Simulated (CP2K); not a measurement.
# CHFO (formyl fluoride): AM1

What is the vertical singlet–triplet gap of CHFO (formyl fluoride) at AM1? 

The results are computed with CP2K 2026.2.

3 further runs of the same task are left out: 3 set aside as unsound or not needed.

**The experiment to reproduce.**

From NIST CCCBDB, for the gas: dipole moment 2.02 D.

How close the calculation comes is told below.

**1. Starting point**

CHFO has 4 atoms, charge 0, and is taken as a singlet. SMILES: `O=CF`. The coordinates come from a PBE0-D4/def2-TZVP relaxation.

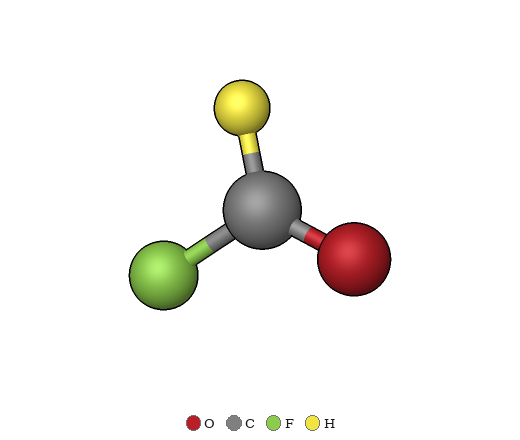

Viewed from a chosen angle; oxygen red, carbon grey, fluorine green, hydrogen yellow.

**2. The energy at AM1**

Input file molecule.xyz:

```xyz
4

O     -0.889340     0.201180     0.827740
C     -0.046400     0.067520     0.021620
F      0.585200    -1.091810    -0.181820
H      0.350540     0.823120    -0.667550
```

Input file qs.inp:

```
&GLOBAL
    PROJECT_NAME qs
    RUN_TYPE ENERGY
    PRINT_LEVEL MEDIUM
&END GLOBAL
&FORCE_EVAL
    METHOD QS
    &DFT
        &QS
            METHOD AM1
            EPS_DEFAULT 1.0E-10
            &SE
                &COULOMB
                    CUTOFF [angstrom] 50
                    RC_RANGE [angstrom] 0
                &END COULOMB
                &EXCHANGE
                    CUTOFF [angstrom] 50
                    RC_RANGE [angstrom] 0
                &END EXCHANGE
            &END SE
        &END QS
        &POISSON
            PERIODIC NONE
            POISSON_SOLVER ANALYTIC
        &END POISSON
        &SCF
            SCF_GUESS ATOMIC
            EPS_SCF 1.0E-06
            MAX_SCF 80
            ADDED_MOS 8
            &DIAGONALIZATION
                ALGORITHM STANDARD
            &END DIAGONALIZATION
            &MIXING
                METHOD DIRECT_P_MIXING
                ALPHA 0.4
            &END MIXING
        &END SCF
        &PRINT
            &MOMENTS
                PERIODIC F
                REFERENCE COM
                MAX_MOMENT 1
            &END MOMENTS
            &MO ON
                ENERGIES T
                OCCUPATION_NUMBERS T
                NDIGITS 6
                &EACH
                    QS_SCF 0
                &END EACH
                ADD_LAST NUMERIC
            &END MO
            &HIRSHFELD OFF
            &END HIRSHFELD
        &END PRINT
    &END DFT
    &SUBSYS
        &CELL
            ABC 13.5 13.9 13.5
            PERIODIC NONE
        &END CELL
        &TOPOLOGY
            COORD_FILE_NAME molecule.xyz
            COORD_FILE_FORMAT XYZ
            &CENTER_COORDINATES
            &END CENTER_COORDINATES
        &END TOPOLOGY
    &END SUBSYS
&END FORCE_EVAL
```

On the command line:

```bash
$ OMP_NUM_THREADS=1 cp2k.psmp qs.inp > qs.out
```

Standard output:

```text
CP2K| version string:                                       CP2K version 2026.2
[...]
 GLOBAL| Method name                                                        CP2K
[...]
 GLOBAL| Run type                                                         ENERGY
[...]
 *** WARNING in qs_environment.F:2210 :: More added MOs requested than     ***
 *** available. The full set of unoccupied MOs will be used. Use           ***
 *** 'ADDED_MOS -1' to always use all available MOs and to get rid of this ***
[...]
                             - Atoms:                                          4
[...]
                             - Spherical basis functions:                     13
[...]
 Number of electrons:                                                         18
[...]
     1 P_Mix/Diag. 0.40E+00    0.0     0.72423813       -31.0620169819 -3.11E+01
[...]
    17 DIIS/Diag.  0.11E-06    0.0     0.00000014       -34.8192343072 -2.20E-12
  *** SCF run converged in    17 steps ***
  Core-core repulsion energy [eV]:                            862.57945935908992
  Core Hamiltonian energy [eV]:                             -1571.56252915726327
  Two-electron integral energy [eV]:                         -476.99296105462105
  Electronic energy [eV]:                                   -1810.05900968457377
  Total energy [eV]:                                         -947.47955032548396
  Atomic reference energy [eV]:                               943.67404191035757
  Heat of formation [kcal/mol]:                               -87.75711578469669
[...]
 SE_DIPOLE| Moment [Debye]         -1.06509144      -1.04183790       1.47645351
 SE_DIPOLE| Derivative [a.u.]       0.00000000       0.00000000       0.00000000
 ENERGY| Total FORCE_EVAL ( QS ) energy [hartree]            -34.819234307232733
[...]
```

It took 0.22 s on 1 thread of Arm Neoverse V2, shared host.

**3. The triplet at the same level**

molecule.xyz is that of step 2.

Input file job.inp:

```
&global
  project_name job
  run_type ENERGY
  print_level MEDIUM
&end global
&force_eval
  method QS
  &dft
    charge 0
    multiplicity 3
    uks T
    &qs
      method AM1
      eps_default 1.0E-10
      &se
        &coulomb
          cutoff [angstrom] 50
          rc_range [angstrom] 0
        &end coulomb
        &exchange
          cutoff [angstrom] 50
          rc_range [angstrom] 0
        &end exchange
      &end se
    &end qs
    &poisson
      periodic NONE
      poisson_solver ANALYTIC
    &end poisson
    &scf
      scf_guess ATOMIC
      eps_scf 1.0E-06
      max_scf 80
      added_mos 8
      &diagonalization
        algorithm STANDARD
      &end diagonalization
      &mixing
        method DIRECT_P_MIXING
        alpha 0.4
      &end mixing
    &end scf
    &print
      &moments
        periodic F
        reference COM
        max_moment 1
      &end moments
      &mo ON
        energies T
        occupation_numbers T
        ndigits 6
        &each
          qs_scf 0
        &end each
        add_last NUMERIC
      &end mo
      &hirshfeld OFF
      &end hirshfeld
    &end print
  &end dft
  &subsys
    &cell
      abc [angstrom] 13.5 13.9 13.5
      periodic NONE
    &end cell
    &topology
      coord_file_name molecule.xyz
      coord_file_format XYZ
      &center_coordinates
      &end center_coordinates
    &end topology
  &end subsys
&end force_eval
```

On the command line:

```bash
$ OMP_NUM_THREADS=1 cp2k.psmp -i job.inp -o job.out
```

Standard output:

```text
CP2K| version string:                                       CP2K version 2026.2
[...]
 GLOBAL| Method name                                                        CP2K
[...]
 GLOBAL| Run type                                                         ENERGY
[...]
 *** WARNING in qs_environment.F:2191 :: More ADDED_MOs requested for beta ***
 *** spin than available.                                                  ***
 *** WARNING in qs_environment.F:2210 :: More added MOs requested than     ***
 *** available. The full set of unoccupied MOs will be used. Use           ***
 *** 'ADDED_MOS -1' to always use all available MOs and to get rid of this ***
[...]
                             - Atoms:                                          4
[...]
                             - Spherical basis functions:                     13
[...]
 Number of electrons:                                                         10
[...]
     1 P_Mix/Diag. 0.40E+00    0.0     0.36211907       -31.0620169819 -3.11E+01
[...]
    20 DIIS/Diag.  0.20E-06    0.0     0.00000040       -34.6918024108 -5.92E-12
  *** SCF run converged in    20 steps ***
  Core-core repulsion energy [eV]:                            862.57945935908992
  Core Hamiltonian energy [eV]:                             -1554.03361083102186
  Two-electron integral energy [eV]:                         -505.11560121016532
  Electronic energy [eV]:                                   -1806.59141143610464
  Total energy [eV]:                                         -944.01195207701448
  Atomic reference energy [eV]:                               943.67404191035757
  Heat of formation [kcal/mol]:                                -7.79239417846859
[...]
 SE_DIPOLE| Moment [Debye]         -0.35234927      -1.18958903       0.80799133
 SE_DIPOLE| Derivative [a.u.]       0.00000000       0.00000000       0.00000000
 ENERGY| Total FORCE_EVAL ( QS ) energy [hartree]            -34.691802410834200
[...]
```

Run time: 0.22 s. Hardware: 1 thread of Arm Neoverse V2, shared host.

**4. What came out**

At AM1:

| quantity | value |
| --- | --- |
| singlet: total energy | -34.81923 Eh |
| singlet: dipole moment | 2.10 D |
| singlet: HOMO energy | -12.16 eV |
| singlet: LUMO energy | 0.68 eV |
| singlet: HOMO–LUMO gap | 12.84 eV |
| singlet: heat of formation | -87.8 kcal/mol |
| triplet: total energy | -34.69180 Eh |
| triplet: dipole moment | 1.48 D |
| triplet: HOMO energy (highest over α and β) | -8.42 eV |
| triplet: LUMO energy (lowest over α and β) | -2.55 eV |
| triplet: heat of formation | -7.8 kcal/mol |
| vertical energy of the triplet above the singlet | 3.468 eV |

**Reading.** At this shape the triplet lies 3.47 eV (80 kcal/mol) above the singlet. The measured dipole moment is 2.02 D (NIST CCCBDB); the computed value is 0.08 D (4 %) too high.
